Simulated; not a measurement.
**Single-point calculation of Ta₂O₅**

Ta₂O₅ (P1, 7 atoms in the cell), computed with DFT PBEsol, scalar-relativistic, plane waves, PAW, no spin polarisation.

The structure derives from a Materials Project entry. It belongs to a series of runs on one base structure; here: all atoms moved at random (sigma 0.3 A a component). Figures and captions count atoms from 1; the log counts them from 0 in places.

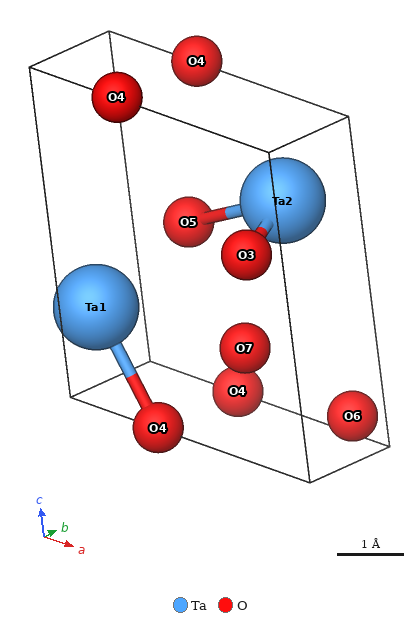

Figure 1. The input geometry (ball-and-stick view of the cell of the calculation, seen slightly off an axis; atoms are numbered from 1 in the order of the input). An atom can appear more than once, as a periodic image.

## Input file
```yaml
crystal:
  lattice:
    - [2.9621467545, -2.5380406504, 0.0166874553]
    - [2.9621467545, 2.5380406504, 0.0166874553]
    - [-2.6788126155, 0.0, 5.0872751014]
  atoms:
    - { symbol: Ta, position: [0.1030225033, 0.1585238364, 0.2826490747] }
    - { symbol: Ta, position: [0.8036637534, 0.6291418264, 0.7351699019] }
    - { symbol: O, position: [0.7691711023, 0.2107805347, 0.6075194761] }
    - { symbol: O, position: [0.3576548262, 0.0258007484, 0.9982834839] }
    - { symbol: O, position: [0.2877868804, 0.8820312085, 0.5088881371] }
    - { symbol: O, position: [0.9207975275, 0.8197887363, 0.0921111877] }
    - { symbol: O, position: [0.6489024068, 0.3829341094, 0.2753787386] }
basis:
  ecutwfc: 420
kpoints:
  mp_grid: { grid: [8, 8, 6] }
hamiltonian:
  xc: pbesol
scf:
  occupations: { method: gaussian, width: 0.05 }
output:
  forces: true
  stress: true
  eigenvalues: true
  write_density: true
  write_potential: true
  elf: true
  volumetric_format: npy
```

Machine: 2 threads of Intel Xeon @ 2.50GHz (Skylake/Cascade Lake), 192 GiB of memory available, shared host.

Run as:
```bash
dft run input.yaml --threads 2 --pin off --max-ram 5120MiB --backend cpu --events-out ev --progress --plain --runs-dir out
```

## What the program printed
```
Engine: dft, x86_64-unknown-linux-gnu
Pseudopotentials: kind: paw
Pseudopotential: Ta, paw, valence charge 13, recommended cutoff 420 eV (normal), Ta.paw
Pseudopotential: O, paw, valence charge 6, recommended cutoff 420 eV (normal), O.paw
Functional definition: PBEsol
  exchange = pbesol_x
  correlation = pbesol_c
Crystal: 7 atoms, lattice volume = 76.720 Å³
Basis set: ecut = 420 eV, 1519 PW (Γ), exchange–correlation on 54×54×80 points (8 copies of the dense FFT grid, shifted against one another)
Bands: 35, of which v1, the nominal top of the filled ones, is band 28 counted from 1 (27 counted from 0)
Symmetry: 1 space group operations
Space group: P1 (ITA 1), of the structure as read, at distance tolerance 4.2e-5 Å
k-points: 196 of 384 (time reversal used)
Non-local potential: Ta, projectors of the file, l = 0: 3, l = 1: 2, l = 2: 2, l = 3: 1
Non-local potential: O, projectors of the file, l = 0: 2, l = 1: 2, l = 2: 1
PAW form: soft (Blöchl's): semilocal exchange-correlation on the pseudo side does not see the compensation charge
PAW frozen core: Ta, regenerated for the run's functional, and the local potential with it (the file was generated under x = pbe(κ = 0.804, μ = 0.2195149727645171), c = pbe(β = 0.06672455060314922))
PAW frozen core: O, regenerated for the run's functional, and the local potential with it (the file was generated under x = pbe(κ = 0.804, μ = 0.2195149727645171), c = pbe(β = 0.06672455060314922))
PAW one-centre angular grid: Ta, 590 points (default); XC on 64 Gauss nodes
PAW one-centre angular grid: O, 110 points (default); XC on 64 Gauss nodes
Initial density: superposition of atomic densities (neutral atoms: chi_scale 0, normalization atom), corrected by the library's trained network
Initial wavefunctions: pseudopotential atomic-orbital guess
Functional: x = pbesol(κ = 0.804, μ = 0.12345679012345678), c = pbesol(β = 0.046)
SCF iter   1: F=—  HF=-22408.530933 eV  |F-HF|=—  |Δ(HF+E_count)|=         —  Δρ=3.08e-2  dr2=7.63e-1  ethr=1.77e-3  ⟨swp⟩=6.0  Hψ=28754  notcnv=0
preconditioner: auto → LDOS  [metal: Δε(μ)=0.039 eV  Ē_g=11.399 eV  σ=0.050 eV  W_gap=0.37  n_scr=28 (ndim 8)  ℏωp=26.8 eV  f_vac=0.020  D(μ)=1.36/eV (n_scr^D=10)  β→1.0]
SCF iter   2: F=—  HF=-22408.568299 eV  |F-HF|=—  |Δ(HF+E_count)|=   3.74e-2  Δρ=3.17e-2  dr2=7.33e-1  ethr=1.36e-3  ⟨swp⟩=2.7  Hψ=13409  notcnv=0  defer=389
preconditioner: auto → Resta (q_TF=auto, 2.589 Å⁻¹)  ε∞=6.3  [insulator: Δε(μ)=0.162 eV  Ē_g=11.699 eV  σ=0.050 eV  W_gap=0.97  n_scr=28 (ndim 8)  ℏωp=26.8 eV  f_vac=0.018  D(μ)=0.02/eV (n_scr^D=0)  ε∞_Penn≈6.3  β→0.5]
SCF iter   3: F=—  HF=-22408.414675 eV  |F-HF|=—  |Δ(HF+E_count)|=   1.54e-1  Δρ=6.33e-3  dr2=2.32e-2  ethr=1.31e-3  ⟨swp⟩=2.0  Hψ=10403  notcnv=0  defer=389
SCF iter   4: F=—  HF=-22408.412879 eV  |F-HF|=—  |Δ(HF+E_count)|=   1.80e-3  Δρ=3.27e-3  dr2=7.27e-3  ethr=4.14e-5  ⟨swp⟩=2.0  Hψ=10606  notcnv=0  defer=389
SCF iter   5: F=—  HF=-22408.412403 eV  |F-HF|=—  |Δ(HF+E_count)|=   4.76e-4  Δρ=1.19e-3  dr2=1.05e-3  ethr=1.30e-5  ⟨swp⟩=1.4  Hψ=6732  notcnv=0  defer=389
SCF iter   6: F=—  HF=-22408.412374 eV  |F-HF|=—  |Δ(HF+E_count)|=   2.86e-5  Δρ=4.10e-4  dr2=1.44e-4  ethr=1.87e-6  ⟨swp⟩=2.2  Hψ=8675  notcnv=0  defer=389
SCF iter   7: F=—  HF=-22408.412361 eV  |F-HF|=—  |Δ(HF+E_count)|=   1.36e-5  Δρ=1.02e-4  dr2=1.02e-5  ethr=2.56e-7  ⟨swp⟩=2.0  Hψ=9078  notcnv=0  defer=389
SCF iter   8: F=—  HF=-22408.412333 eV  |F-HF|=—  |Δ(HF+E_count)|=   2.77e-5  Δρ=3.44e-5  dr2=1.20e-6  ethr=1.82e-8  ⟨swp⟩=2.4  Hψ=10194  notcnv=0  defer=389
SCF iter   9: F=—  HF=-22408.412333 eV  |F-HF|=—  |Δ(HF+E_count)|=   3.08e-7  Δρ=1.62e-5  dr2=2.15e-7  ethr=2.15e-9  ⟨swp⟩=2.0  Hψ=8958  notcnv=0  defer=389
SCF iter  10: F=-22408.412333 eV  HF=-22408.412333 eV  |F-HF|=1.66e-8  |Δ(HF+E_count)|=   1.18e-8  Δρ=7.03e-6  dr2=3.68e-8  ethr=1.79e-10  ⟨swp⟩=14.8  Hψ=46631  notcnv=0
SCF 1 converged in 10 iterations: F = -22408.412333 eV  dr2 = 3.68e-8
  greatest PAW one-centre occupation: 1.000 electrons in one spin orbital (limit 2), on the Ta atom at site 0 (counted from 0), in its partial waves of l = 0
```

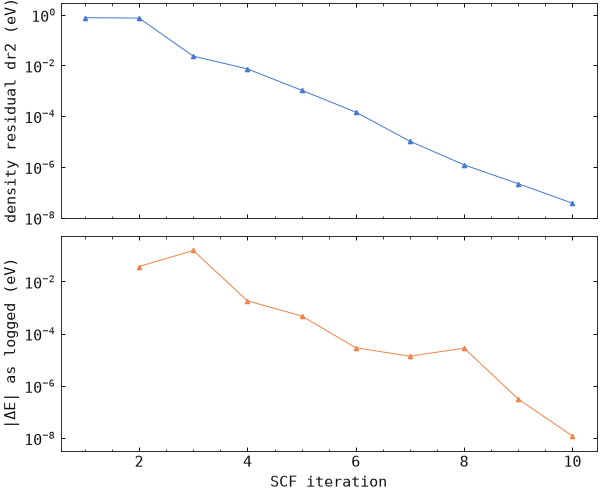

Figure 2. Convergence of the self-consistent field: density residual dr2 and size of the energy change against the SCF iteration. The residual falls at every step.

```
SCF converged after 10 iterations
Free energy (F): -22408.412333 eV
Harris-Foulkes:  -22408.412333 eV  (|F-HF|=1.66e-8)
Internal energy: -22408.411921 eV  (E = F + TS)
E sigma→0 (E₀):  -22408.412127 eV
Entropy (-TS):   -0.000412 eV (-0.059 meV/atom)
Fermi energy:    12.325370 eV
--- Per-component energies (eV) ---
  E_band       = -342.448121
  E_kinetic    = 1632.143844
  E_local      = -3422.487449  (includes V_loc(G=0)·N_el)
  E_nonlocal   = 292.566743
  E_hartree    = 1225.775543
  E_xc         = -800.122119
  E_vxc        = -877.169559  (∫ρ·V_xc dr)
  E_paw        = -17315.700350  (= ΣΔE_a)
  E_vpaw       = -419.064101  (= ΣTr[D̂ρ^β])
  E_aug_tail   = 0.012762  (compensation charges beyond the density's cutoff)
  E_ewald      = -4021.204627
  E_core_change = 0.603732  (= ΣΔE_core)
  E_smearing   = -0.000412  (= −TS)
  E_closure    = 0.000000  (closes the sum)
  Σ components = -22408.412333   (vs F -22408.412333, Δ=0.00e0)
--- Forces (eV/Å), atoms counted from 1 ---
  atom   1  Ta    22.16992291     3.69624642    17.48274023
  atom   2  Ta    11.88562933    14.27242374     0.64923547
  atom   3  O    -10.79577761   -10.23728149    -2.56663057
  atom   4  O     -4.16056278     1.49237972    -4.08223634
  atom   5  O     -1.66377984    -3.04195164     2.13369712
  atom   6  O    -20.61384014    -8.19439401   -15.29030893
  atom   7  O      3.17841586     2.01246899     1.67350294
  max |Σ_I F_I| component: 1.08e-4 eV/Å
--- Stress (GPa, compression-positive) ---
       79.646916      32.564720      56.182641
       32.564721      33.468986      25.310833
       56.182639      25.310831      88.915076
  P = ⅓ Tr σ = 67.3437 GPa (673.437 kbar)
--- Band table (eV; the first three rows and the last of 196) ---
  k-point 0: bands = ["-56.8866", "-55.9418", "-25.2328", "-24.6720", "-23.5390", "-23.2729", "-22.6277", "-22.4346", "-8.4288", "-6.6866", "-6.0917", "-5.0605", "-4.0056", "3.5772", "3.9516", "4.6848", "4.9652", "5.5421", "6.4142", "7.1503", "7.5291", "8.3551", "8.9723", "9.1689", "9.7663", "10.7032", "10.8581", "11.5664", "12.3104", "14.5098", "15.5683", "16.2573", "17.3178", "17.4835", "17.7725"]
  k-point 1: bands = ["-56.8865", "-55.9419", "-25.2055", "-24.6940", "-23.5450", "-23.2746", "-22.6290", "-22.4365", "-8.3134", "-6.7922", "-6.1388", "-5.0633", "-3.9500", "3.5252", "3.8817", "4.6784", "5.0380", "5.5194", "6.5443", "7.0879", "7.5268", "8.3061", "8.8322", "9.3239", "9.8087", "10.5103", "10.9585", "11.5277", "12.6105", "14.4371", "15.5577", "16.2564", "17.2052", "17.3920", "17.7359"]
  k-point 2: bands = ["-56.8864", "-55.9421", "-25.1409", "-24.7480", "-23.5570", "-23.2779", "-22.6319", "-22.4401", "-7.9978", "-7.1017", "-6.2141", "-5.0671", "-3.8458", "3.4646", "3.7831", "4.5173", "5.1683", "5.5774", "6.7289", "7.0245", "7.5320", "8.2011", "8.9293", "9.2407", "9.7698", "10.4693", "10.9868", "11.4996", "13.0802", "14.3036", "15.6652", "16.4023", "16.7891", "17.3116", "17.6438"]
  k-point 195: bands = ["-56.8851", "-55.9403", "-25.1872", "-24.7841", "-23.5655", "-23.2974", "-22.6570", "-22.4944", "-7.3545", "-6.5131", "-6.1032", "-5.2623", "-4.3963", "3.4794", "4.0737", "4.5292", "5.0810", "5.7450", "6.0525", "6.9675", "7.1393", "7.9562", "9.3660", "9.8418", "10.0716", "10.2455", "11.0216", "12.2596", "13.3605", "14.3309", "15.3345", "15.5879", "15.9461", "16.8383", "17.3821"]
```

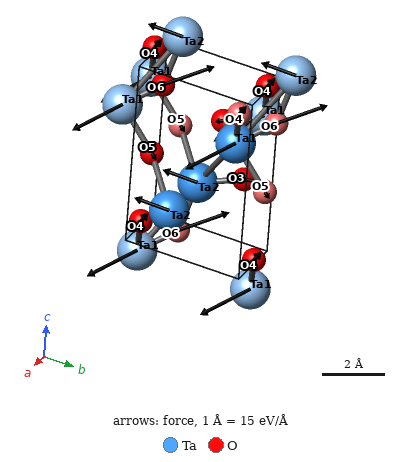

Figure 3. Forces on the atoms as black arrows (ball-and-stick view of the cell of the calculation, set on other vectors, seen slightly off an axis; neighbours outside the cell are drawn fainter; atoms are numbered from 1 in the order of the input). The largest act on Ta1 (28.47 eV/Å); O6 (26.94 eV/Å); Ta2 (18.58 eV/Å); O3 (15.10 eV/Å). The geometry is not a stationary point of this energy.

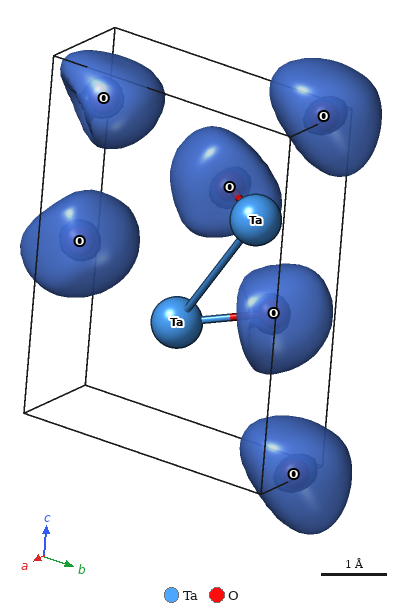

Figure 4. Isosurface of the ELF at 0.65 (blue), seen slightly off an axis. Core shells and regions of very low density are left out. Sticks mark near contacts. The outline is the cell set on symmetry axes. Profiles from the grid: Ta–O (1.48 Å): the ELF peaks at about 0.70 in the valence shell of O, 0.4 Å from its nucleus, and drops to about 0.40 between the two atoms. Core electrons are frozen (PAW), so the fields are smoothed inside the atomic spheres.

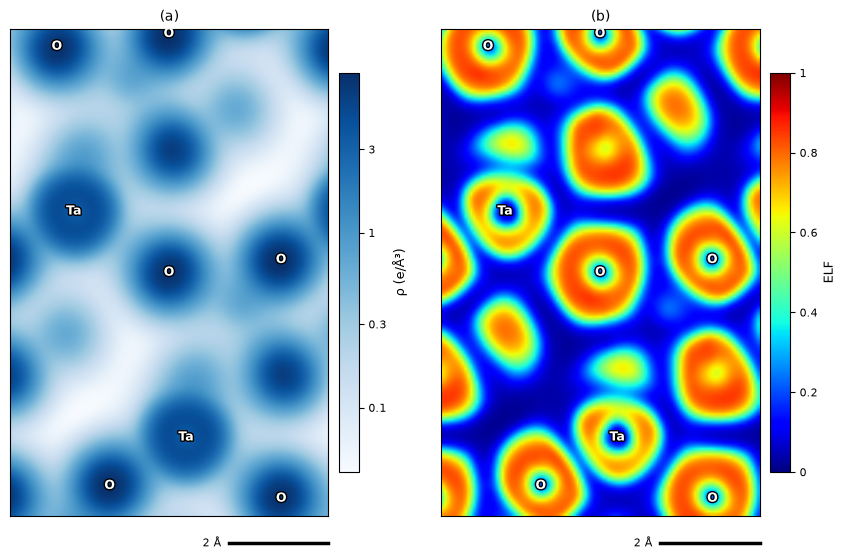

Figure 5. (a) valence pseudo-density; (b) ELF on the (11̄0) plane of the conventional cell. Away from the nuclei the density in this plane falls to 0.04 e/Å³ at its lowest. The strong features right at Ta lie inside the PAW spheres (semicore, d or f shells) and say nothing about bonding.

## Summary

- outcome: converged
- space group (tolerance 0.01 Å): P1 (1)
- electrons treated: 56
- free energy: −22408.4123 eV
- Fermi energy: 12.325 eV
- gap on the k-point mesh: 0.03 eV by band count, under the smearing
- pressure: 67.34 GPa
- largest force (length of the vector): 28.475 eV/Å
- wall time: 37 s (CPU time 72 s)
- peak memory: 0.68 GiB

Spin–orbit coupling is left out, which matters for Ta.
